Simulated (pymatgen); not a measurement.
# Two forms of LiAu told apart by their powder lines

LiAu is shown here in two structures: cubic Pm3̄m with a = 3.084 Å, and trigonal R3̄m with a = 2.956 Å and c = 12.794 Å; both cells were computed by DFT. Both patterns are computed, not measured: kinematic X-ray intensities for Cu Kα radiation (1.5418 Å) from 10° to 80°, with the atoms at rest and neutral spherical atoms. Lines under 0.5 % of the strongest are left out.

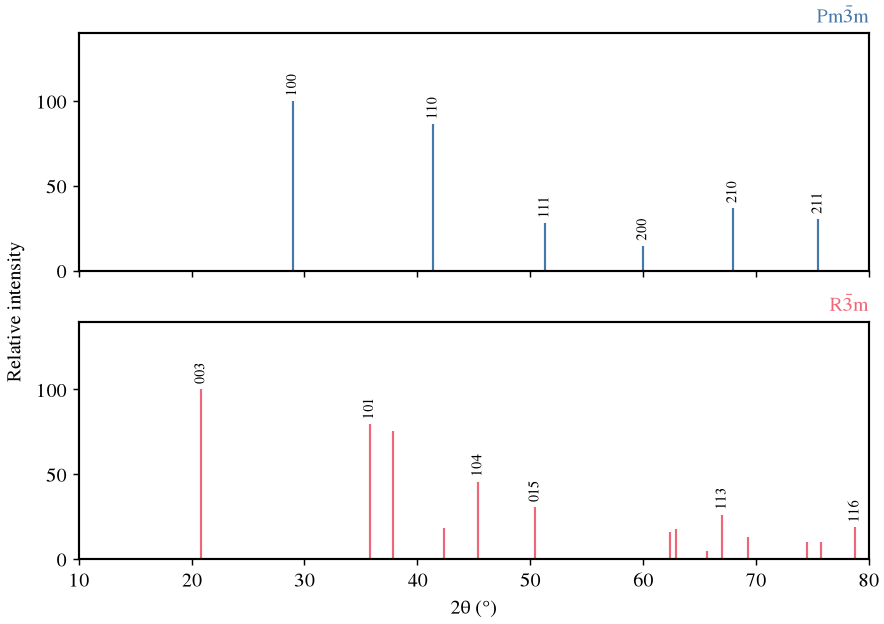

A line at 28.95° (100 %) points to Pm3̄m: R3̄m has none within 0.6° of it. A line at 20.83° (100 %) points to R3̄m: Pm3̄m has none within 0.6° of it. The Pm3̄m form takes 14.7 Å³ an atom, the R3̄m form 16.1 Å³. The simulation doesn't tell which of the two is stable.

Run times and hardware (pymatgen, X-ray powder pattern, LiAu): 2 runs, 1.3 s each, on 1 thread of Arm Neoverse V2, shared host.
